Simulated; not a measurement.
# Geometry relaxation of HfIr3 (part 1 of 2)

The run: geometry relaxation of HfIr3 (Pm-3m, 4 atoms in the cell). Method and program: DFT PBE, scalar-relativistic, plane waves, PAW, no spin polarisation.

The structure derives from an entry of the Crystallography Open Database. Figures and captions count atoms from 1; the log counts them from 0 in places.

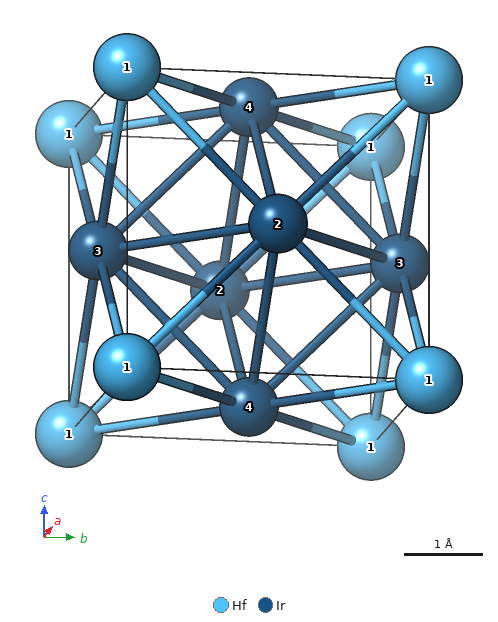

**Figure 1.** The starting structure (ball-and-stick view of the cell of the calculation, seen at an oblique angle; atoms are numbered from 1 in the order of the input). Near neighbours in the crystal (not all of them lie inside the picture): Hf has 12 Ir at 2.81 Å; Ir has 4 Hf at 2.81 Å and 8 Ir at 2.81 Å.

Input:
```yaml
crystal:
  lattice:
    - [3.9677825566, 0.0, 0.0]
    - [0.0, 3.9677825566, 0.0]
    - [0.0, 0.0, 3.9677825566]
  atoms:
    - { symbol: Hf, position: [0.0, 0.0, 0.0] }
    - { symbol: Ir, position: [0.0, 0.5, 0.5] }
    - { symbol: Ir, position: [0.5, 0.0, 0.5] }
    - { symbol: Ir, position: [0.5, 0.5, 0.0] }
basis:
  ecutwfc: 420
kpoints:
  mp_grid: { grid: [10, 10, 10] }
hamiltonian:
  xc: pbe
scf:
  occupations: { method: fermi_dirac, width: 0.15 }
output:
  forces: true
  stress: true
  eigenvalues: true
  write_density: true
  write_potential: true
  elf: true
  volumetric_format: npy
relax:
  adjacent_minimum: "off"
  f_tol: 0.001
  max_steps: 60
  cell: { stress_tol: 0.01 }
```

Launch command:
```bash
dft run input.yaml --threads 2 --pin off --max-ram 5120MiB --backend cpu --events-out ev --progress --plain --runs-dir out
```

Output:
```
band count auto-derived: 48 (N_el = 77.0; filled up to band 39; 47 by the electrons, moments and atoms)
Engine: dft, aarch64-unknown-linux-gnu
Pseudopotentials: kind: paw
Pseudopotential: Hf, paw, valence charge 26, recommended cutoff 420 eV (normal), Hf.paw
Pseudopotential: Ir, paw, valence charge 17, recommended cutoff 420 eV (normal), Ir.paw
Functional definition: PBE
  parameter kappa = 0.804
  parameter beta = 0.06672455060314922
  exchange = pbe_x(kappa = kappa, mu = beta*pi^2/3)
  correlation = pbe_c(beta = beta)
Crystal: 4 atoms, lattice volume = 62.466 Å³
Basis set: ecut = 420 eV, 1213 PW (Γ), exchange–correlation on 54×54×54 points (8 copies of the dense FFT grid, shifted against one another)
Bands: 48, of which v1, the nominal top of the filled ones, is band 39 counted from 1 (38 counted from 0)
Symmetry: 48 space group operations
Space group: Pm-3m (ITA 221), of the structure as read, at distance tolerance 4.0e-5 Å
k-points: 56 of 1000
Non-local potential: Hf, projectors of the file, l = 0: 3, l = 1: 2, l = 2: 2, l = 3: 3
Non-local potential: Ir, projectors of the file, l = 0: 3, l = 1: 2, l = 2: 2, l = 3: 1
PAW form: soft (Blöchl's): semilocal exchange-correlation on the pseudo side does not see the compensation charge
PAW one-centre angular grid: Hf, 590 points (default); XC on 64 Gauss nodes
PAW one-centre angular grid: Ir, 590 points (default); XC on 64 Gauss nodes
Initial density: superposition of atomic densities (neutral atoms: chi_scale 0, normalization atom), corrected by the library's trained network
Initial wavefunctions: pseudopotential atomic-orbital guess
Functional: x = pbe(κ = 0.804, μ = 0.2195149727645171), c = pbe(β = 0.06672455060314922)
SCF iter   1: F=—  HF=-51530.478374 eV  |F-HF|=—  |Δ(HF+E_count)|=         —  Δρ=4.57e-3  dr2=4.49e-3  ethr=1.77e-3  ⟨swp⟩=5.3  Hψ=8294  notcnv=0
preconditioner: auto → Kerker (q_TF=auto, 2.825 Å⁻¹)  [metal: Δε(μ)=0.018 eV  Ē_g=12.996 eV  σ=0.150 eV  W_gap=0.03  n_scr=26 (ndim 8)  ℏωp=33.6 eV  f_vac=0.000  D(μ)=2.90/eV (n_scr^D=26)]
SCF iter   2: F=—  HF=-51530.480756 eV  |F-HF|=—  |Δ(HF+E_count)|=   2.38e-3  Δρ=2.35e-3  dr2=1.15e-3  ethr=5.84e-6  ⟨swp⟩=2.2  Hψ=4513  notcnv=0
SCF iter   3: F=—  HF=-51530.481203 eV  |F-HF|=—  |Δ(HF+E_count)|=   4.47e-4  Δρ=4.68e-4  dr2=1.39e-4  ethr=1.49e-6  ⟨swp⟩=2.0  Hψ=3892  notcnv=0
SCF iter   4: F=—  HF=-51530.481130 eV  |F-HF|=—  |Δ(HF+E_count)|=   7.34e-5  Δρ=2.54e-4  dr2=4.22e-5  ethr=1.81e-7  ⟨swp⟩=2.1  Hψ=4156  notcnv=0
SCF iter   5: F=—  HF=-51530.481183 eV  |F-HF|=—  |Δ(HF+E_count)|=   5.28e-5  Δρ=5.38e-5  dr2=2.70e-6  ethr=5.48e-8  ⟨swp⟩=2.2  Hψ=3814  notcnv=0
SCF iter   6: F=—  HF=-51530.481182 eV  |F-HF|=—  |Δ(HF+E_count)|=   2.83e-7  Δρ=1.69e-5  dr2=1.86e-7  ethr=3.51e-9  ⟨swp⟩=1.9  Hψ=3455  notcnv=0
SCF iter   7: F=-51530.481182 eV  HF=-51530.481182 eV  |F-HF|=8.51e-9  |Δ(HF+E_count)|=   5.40e-9  Δρ=3.41e-6  dr2=1.21e-8  ethr=1.30e-10  ⟨swp⟩=7.5  Hψ=14655  notcnv=0
SCF 1 converged in 7 iterations: F = -51530.481182 eV  dr2 = 1.21e-8
  greatest PAW one-centre occupation: 1.000 electrons in one spin orbital (limit 2), on the Ir atom at site 2 (counted from 0), in its partial waves of l = 0
relax step   1: F+E_penalty+E_count = -51530.48118227 eV  Δ(F+E_penalty+E_count) = +0.000e0 eV  max|allowed force component| = 2.472e-29 eV/Å  Δτ_max = 0.0000 Å  P = +0.416 GPa  Ω = 62.466 Å³  (7 SCF iters, dr2 threshold 1.00e-7 eV, accepted)
Crystal: 4 atoms, lattice volume = 62.793 Å³
Basis set: ecut = 420 eV, 1237 PW (Γ), exchange–correlation on 54×54×54 points (8 copies of the dense FFT grid, shifted against one another)
Initial density: handed on by an earlier stage of this run
Initial wavefunctions: those handed on with the density
iter 1 solved again at ethr=1.91e-6 eV; its pass at ethr=3.10e-3 eV (dr2=1.47e-3 eV) is discarded
SCF iter   1: F=—  HF=-51530.480646 eV  |F-HF|=—  |Δ(HF+E_count)|=         —  Δρ=1.03e-3  dr2=1.57e-3  ethr=1.91e-6  ⟨swp⟩=3.0  Hψ=10895  notcnv=0
preconditioner: auto → Kerker (q_TF=auto, 2.823 Å⁻¹)  [metal: Δε(μ)=0.020 eV  Ē_g=12.950 eV  σ=0.150 eV  W_gap=0.03  n_scr=26 (ndim 8)  ℏωp=33.5 eV  f_vac=0.000  D(μ)=2.93/eV (n_scr^D=26)]
SCF iter   2: F=—  HF=-51530.480469 eV  |F-HF|=—  |Δ(HF+E_count)|=   1.77e-4  Δρ=6.00e-4  dr2=5.90e-4  ethr=1.91e-6  ⟨swp⟩=1.0  Hψ=2688  notcnv=0
SCF iter   3: F=—  HF=-51530.480367 eV  |F-HF|=—  |Δ(HF+E_count)|=   1.02e-4  Δρ=1.52e-4  dr2=3.14e-5  ethr=7.67e-7  ⟨swp⟩=2.0  Hψ=3183  notcnv=0
SCF iter   4: F=—  HF=-51530.480405 eV  |F-HF|=—  |Δ(HF+E_count)|=   3.85e-5  Δρ=9.11e-5  dr2=7.47e-6  ethr=4.08e-8  ⟨swp⟩=2.0  Hψ=4308  notcnv=0
iter 5 did not close the SCF: its close was put off for the readings that it lacked (scf_convergence_deferred on its scf_iter line)
SCF iter   5: F=-51530.480404 eV  HF=-51530.480404 eV  |F-HF|=7.88e-8  |Δ(HF+E_count)|=   1.35e-6  Δρ=2.60e-5  dr2=2.27e-7  ethr=9.70e-9  ⟨swp⟩=2.0  Hψ=4667  notcnv=0
SCF iter   6: F=-51530.480404 eV  HF=-51530.480404 eV  |F-HF|=1.31e-8  |Δ(HF+E_count)|=   5.11e-8  Δρ=4.05e-6  dr2=1.14e-8  ethr=2.94e-10  ⟨swp⟩=6.0  Hψ=16242  notcnv=0
SCF 2 converged in 6 iterations: F = -51530.480404 eV  dr2 = 1.14e-8
  greatest PAW one-centre occupation: 1.000 electrons in one spin orbital (limit 2), on the Ir atom at site 3 (counted from 0), in its partial waves of l = 0
relax step   2: F+E_penalty+E_count = -51530.48040392 eV  Δ(F+E_penalty+E_count) = +7.784e-4 eV  max|allowed force component| = 1.210e-29 eV/Å  Δτ_max = 0.0000 Å  P = -1.010 GPa  Ω = 62.793 Å³  energy of the carried Pulay correction = -1.646e-4 eV  (6 SCF iters, dr2 threshold 4.00e-7 eV, rejected (line search))
Crystal: 4 atoms, lattice volume = 62.561 Å³
iter 1 solved again at ethr=9.81e-7 eV; its pass at ethr=3.10e-3 eV (dr2=7.55e-4 eV) is discarded
SCF iter   1: F=—  HF=-51530.481349 eV  |F-HF|=—  |Δ(HF+E_count)|=         —  Δρ=7.31e-4  dr2=7.83e-4  ethr=9.81e-7  ⟨swp⟩=3.0  Hψ=10877  notcnv=0
preconditioner: auto → Kerker (q_TF=auto, 2.824 Å⁻¹)  [metal: Δε(μ)=0.025 eV  Ē_g=12.980 eV  σ=0.150 eV  W_gap=0.04  n_scr=26 (ndim 8)  ℏωp=33.5 eV  f_vac=0.000  D(μ)=2.90/eV (n_scr^D=26)]
SCF iter   2: F=—  HF=-51530.481263 eV  |F-HF|=—  |Δ(HF+E_count)|=   8.64e-5  Δρ=4.25e-4  dr2=2.94e-4  ethr=9.81e-7  ⟨swp⟩=1.0  Hψ=2688  notcnv=0
SCF iter   3: F=—  HF=-51530.481205 eV  |F-HF|=—  |Δ(HF+E_count)|=   5.82e-5  Δρ=1.04e-4  dr2=1.50e-5  ethr=3.82e-7  ⟨swp⟩=2.0  Hψ=3183  notcnv=0
SCF iter   4: F=—  HF=-51530.481255 eV  |F-HF|=—  |Δ(HF+E_count)|=   5.00e-5  Δρ=6.31e-5  dr2=3.48e-6  ethr=1.94e-8  ⟨swp⟩=2.1  Hψ=4311  notcnv=0
SCF iter   5: F=—  HF=-51530.481257 eV  |F-HF|=—  |Δ(HF+E_count)|=   2.12e-6  Δρ=1.84e-5  dr2=1.15e-7  ethr=4.52e-9  ⟨swp⟩=2.0  Hψ=4659  notcnv=0
SCF iter   6: F=—  HF=-51530.481257 eV  |F-HF|=—  |Δ(HF+E_count)|=   2.54e-8  Δρ=2.64e-6  dr2=6.06e-9  ethr=1.49e-10  ⟨swp⟩=1.2  Hψ=2947  notcnv=0
SCF iter   7: F=—  HF=-51530.481257 eV  |F-HF|=—  |Δ(HF+E_count)|=   2.18e-9  Δρ=1.04e-6  dr2=6.92e-10  ethr=7.87e-12  ⟨swp⟩=2.6  Hψ=4373  notcnv=0
SCF iter   8: F=—  HF=-51530.481257 eV  |F-HF|=—  |Δ(HF+E_count)|=  4.87e-10  Δρ=2.51e-7  dr2=4.46e-11  ethr=1.00e-12  ⟨swp⟩=2.0  Hψ=4645  notcnv=0
SCF iter   9: F=—  HF=-51530.481257 eV  |F-HF|=—  |Δ(HF+E_count)|=  7.28e-12  Δρ=7.57e-8  dr2=4.93e-12  ethr=1.00e-12  ⟨swp⟩=1.0  Hψ=2688  notcnv=0
SCF iter  10: F=-51530.481257 eV  HF=-51530.481257 eV  |F-HF|=7.28e-12  |Δ(HF+E_count)|=  7.28e-12  Δρ=1.63e-8  dr2=1.89e-13  ethr=1.00e-12  ⟨swp⟩=4.5  Hψ=8995  notcnv=0
SCF 3 converged in 10 iterations: F = -51530.481257 eV  dr2 = 1.89e-13
relax step   3: F+E_penalty+E_count = -51530.48125676 eV  Δ(F+E_penalty+E_count) = -7.449e-5 eV  max|allowed force component| = 2.001e-29 eV/Å  Δτ_max = 0.0000 Å  P = -0.003 GPa  Ω = 62.561 Å³  energy of the carried Pulay correction = -4.792e-5 eV  (10 SCF iters, accepted)
Initial wavefunctions: pseudopotential atomic-orbital guess (no wavefunctions were taken with the density)
iter 1 solved again at ethr=1.41e-8 eV; its pass at ethr=3.10e-3 eV (dr2=1.09e-5 eV) is discarded
SCF iter   1: F=—  HF=-51530.481221 eV  |F-HF|=—  |Δ(HF+E_count)|=         —  Δρ=8.38e-5  dr2=9.07e-8  ethr=1.41e-8  ⟨swp⟩=3.5  Hψ=15672  notcnv=0
preconditioner: auto → Kerker (q_TF=auto, 2.824 Å⁻¹)  [metal: Δε(μ)=0.014 eV  Ē_g=12.978 eV  σ=0.150 eV  W_gap=0.02  n_scr=26 (ndim 8)  ℏωp=33.5 eV  f_vac=0.000  D(μ)=2.91/eV (n_scr^D=26)]
SCF iter   2: F=—  HF=-51530.481280 eV  |F-HF|=—  |Δ(HF+E_count)|=   5.93e-5  Δρ=4.26e-5  dr2=2.36e-8  ethr=1.18e-10  ⟨swp⟩=2.1  Hψ=4420  notcnv=0
SCF iter   3: F=—  HF=-51530.481283 eV  |F-HF|=—  |Δ(HF+E_count)|=   2.42e-6  Δρ=1.01e-6  dr2=1.39e-10  ethr=3.07e-11  ⟨swp⟩=2.0  Hψ=3060  notcnv=0
SCF iter   4: F=—  HF=-51530.481283 eV  |F-HF|=—  |Δ(HF+E_count)|=  2.84e-10  Δρ=1.74e-7  dr2=8.17e-12  ethr=1.00e-12  ⟨swp⟩=2.1  Hψ=4007  notcnv=0
SCF iter   5: F=—  HF=-51530.481283 eV  |F-HF|=—  |Δ(HF+E_count)|=  4.37e-11  Δρ=9.97e-8  dr2=2.36e-12  ethr=1.00e-12  ⟨swp⟩=1.0  Hψ=2688  notcnv=0
iter 6 did not close the SCF: its close was put off for the readings that it lacked (scf_convergence_deferred on its scf_iter line)
SCF iter   6: F=-51530.481283 eV  HF=-51530.481283 eV  |F-HF|=7.28e-12  |Δ(HF+E_count)|=  2.91e-11  Δρ=9.24e-9  dr2=4.68e-14  ethr=1.00e-12  ⟨swp⟩=1.0  Hψ=2688  notcnv=0
iter 7 did not close the SCF: its close was put off for the readings that it lacked (scf_convergence_deferred on its scf_iter line)
SCF iter   7: F=-51530.481283 eV  HF=-51530.481283 eV  |F-HF|=1.46e-11  |Δ(HF+E_count)|=  1.46e-11  Δρ=5.82e-9  dr2=1.67e-14  ethr=1.00e-12  ⟨swp⟩=1.0  Hψ=2688  notcnv=0
iter 8 did not close the SCF: its close was put off for the readings that it lacked (scf_convergence_deferred on its scf_iter line)
SCF iter   8: F=-51530.481283 eV  HF=-51530.481283 eV  |F-HF|=0.00e0  |Δ(HF+E_count)|=  1.46e-11  Δρ=2.07e-9  dr2=1.47e-15  ethr=1.00e-12  ⟨swp⟩=1.0  Hψ=2688  notcnv=0
iter 9 did not close the SCF: its close was put off for the readings that it lacked (scf_convergence_deferred on its scf_iter line)
SCF iter   9: F=-51530.481283 eV  HF=-51530.481283 eV  |F-HF|=7.28e-12  |Δ(HF+E_count)|=    0.00e0  Δρ=1.11e-9  dr2=6.45e-16  ethr=1.00e-12  ⟨swp⟩=1.0  Hψ=2688  notcnv=0
SCF iter  10: F=-51530.481283 eV  HF=-51530.481283 eV  |F-HF|=7.28e-12  |Δ(HF+E_count)|=  7.28e-12  Δρ=6.53e-10  dr2=1.91e-16  ethr=1.00e-12  ⟨swp⟩=2.0  Hψ=6085  notcnv=0
SCF 4 converged in 10 iterations: F = -51530.481283 eV  dr2 = 1.91e-16
relax step   4: F+E_penalty+E_count = -51530.48128288 eV  Δ(F+E_penalty+E_count) = -2.612e-5 eV  max|allowed force component| = 1.062e-29 eV/Å  Δτ_max = 0.0000 Å  P = -0.003 GPa  Ω = 62.561 Å³  stress off target by 2.91e-3 GPa  SCF on the basis re-selected at this cell (its energy is not comparable with the rows above)  (10 SCF iters)
```

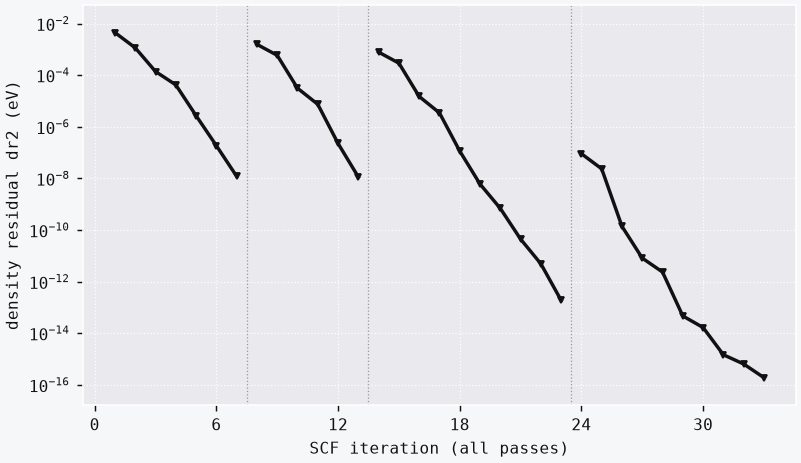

**Figure 2.** Convergence of the self-consistent field: density residual dr2 against the SCF iteration. The dotted lines part the SCF passes of the relaxation: geometry steps, rejected trials and re-solves on a re-selected basis. The passes take 7, 6, 10 and 10 iterations.

The PBE cell relaxation behind this (4 atoms in its input) took 18 s of wall time on 2 threads (processor not recorded). The program was a development build.
